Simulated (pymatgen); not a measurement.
# X-ray and neutron powder patterns of CrF₃

CrF₃, monoclinic, space group C2/c (No. 15), a = 6.749 Å, b = 9.558 Å, c = 5.441 Å and β = 95.8° (computed by DFT). The two patterns below are simulations from the same structure, for Cu Kα radiation (1.5418 Å) and neutrons of 2.41 Å (without magnetic scattering). The axis Q = 4π sin θ/λ doesn’t depend on the wavelength, so lines of the same planes stand at the same place.

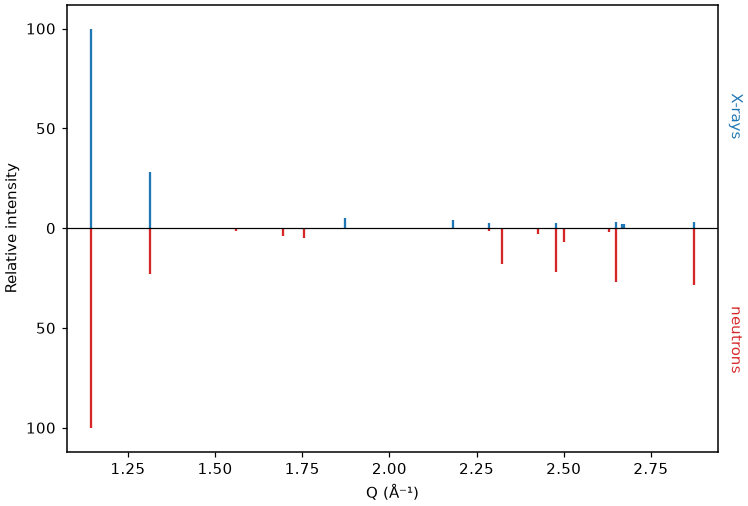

(110), at d = 5.494 Å, is the strongest line with both in the range shown. (041) goes from 3 % with X-rays to 29 % with neutrons. X-rays scatter from electrons, so Cr with 24 of them outweighs F with 9, and the atoms' scattering falls off towards high Q. Neutrons scatter from nuclei, without such a fall-off, and with scattering lengths that have nothing to do with the number of electrons: 3.6 fm for Cr and 5.7 fm for F. Both patterns are scaled to their strongest line in the range shown; lines under about 2 % are missing. The structure is taken as given: this run doesn't tell whether it is the form that the compound takes at room conditions.

What the underlying runs cost (pymatgen, CrF3), all on 1 thread of Arm Neoverse V1, shared host:

| run | wall time |
| --- | --- |
| X-ray powder pattern | 1.7 s |
| neutron powder pattern | 1.5 s |
